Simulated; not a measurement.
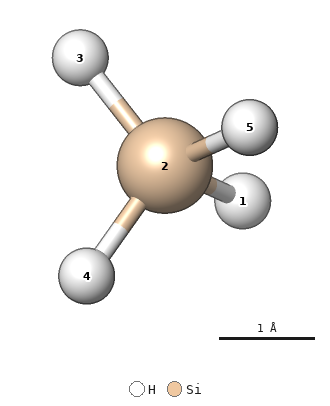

Fig. 1: The structure as given in the input (ball-and-stick view, seen at a tilt; atoms are numbered from 1 in the order of the input). Bond lengths as drawn: H–Si 1.48 Å.

**Single-point calculation of SiH4**

System: SiH4.
Method: RKS wB97M-V/def2-TZVPP.

The geometry comes from this level: PBE0-D4/def2-TZVP.

Input:
```yaml
crystal:
  periodic: [false, false, false]
  atoms:
    - {symbol: H, position_ang: [-0.340682, 0.631357, 0.114964]}
    - {symbol: Si, position_ang: [1.082015, 1.044981, 0.018911]}
    - {symbol: H, position_ang: [1.236145, 2.037779, -1.074235]}
    - {symbol: H, position_ang: [1.508305, 1.653925, 1.304148]}
    - {symbol: H, position_ang: [1.924320, -0.143221, -0.269246]}
basis:
  gaussian: {orbitals: def2-TZVPP}
hamiltonian: {xc: {name: wB97M-V}}
```

Machine: 8 threads of Arm Neoverse V2, 23 GiB of memory available, shared host.

Command:
```bash
dft run in.yaml --threads 8 --pin off --events-out ev --progress --plain --max-ram 19148MiB
```

What the program printed:
```
Functional definition: wB97M-V
  name "wB97M-V"
  cite "Mardirossian & Head-Gordon, J. Chem. Phys. 144, 214110 (2016) doi:10.1063/1.4952647"
  cite "Becke, J. Chem. Phys. 107, 8554 (1997) doi:10.1063/1.475007"
  cite "Vydrov & Van Voorhis, J. Chem. Phys. 133, 244103 (2010) doi:10.1063/1.3521275"
  # Of w^i u^j: cxij and so on, Table III.
  parameter omega = 0.3/bohr
  parameter cx = 0.15
  parameter cx01 = 1.007
  parameter cx10 = 0.259
  parameter css00 = 0.443
  parameter css04 = -1.437
  parameter css10 = -4.535
  parameter css20 = -3.390
  parameter css43 = 4.278
  parameter cos00 = 1.000
  parameter cos10 = 1.358
  parameter cos20 = 2.924
  parameter cos21 = -8.812
  parameter cos60 = -1.390
  parameter cos61 = 9.142
  parameter b = 6.0
  parameter c = 0.01
  gx(w, u) = 1 - cx + cx01*u + cx10*w
  gss(w, u) = css00 + css04*u^4 + css10*w + css20*w^2 + css43*w^4*u^3
  gos(w, u) = cos00 + cos10*w + (cos20 + cos21*u)*w^2 + (cos60 + cos61*u)*w^6
  exchange = spin_sum(e_x_unif_sr(omega)*gx(b97_w, b97_u_x)) + cx*exact_x_sr(omega) + exact_x_lr(omega)
  correlation = spin_sum(e_c_pw_mod_same_spin*gss(b97_w, b97_u_same))
      + integral(e_c_pw_mod_opposite_spin*gos(b97_w_opposite, b97_u_opposite)) + vv10(b, c)
527 factors; their error is unknown
136 factors; integrals over basis functions are off by at most 1.1e-5 eV
mean field evaluation 1: about -7941.3974 eV, gradient 6.1e0 eV
mean field evaluation 2: about -7941.5297 eV, gradient 1.1e0 eV
mean field evaluation 4: about -7941.5373 eV, gradient 9.8e-2 eV
mean field evaluation 8: about -7941.5439 eV, gradient 1.0e-3 eV
mean field -7941.54393774 eV, -291.8463567402 hartree, gradient 4.9e-5 eV, S^2 0.000000; 0 other end points of the search recorded, 0 dependent functions left out
reference -7941.54398013 eV, -291.8463582980 hartree; 9, 9 occupied and 89, 89 virtual orbitals, 527 factors
Total energy: -7941.54398013 eV, -291.8463582980 hartree
```

Key numbers:

| quantity | value |
| --- | --- |
| outcome | converged |
| total energy | −7941.5440 eV |
| SCF solution under orbital rotations | stable |
| wall time | 0.55 s (CPU time 3 s) |
| peak memory | 0.46 GiB |
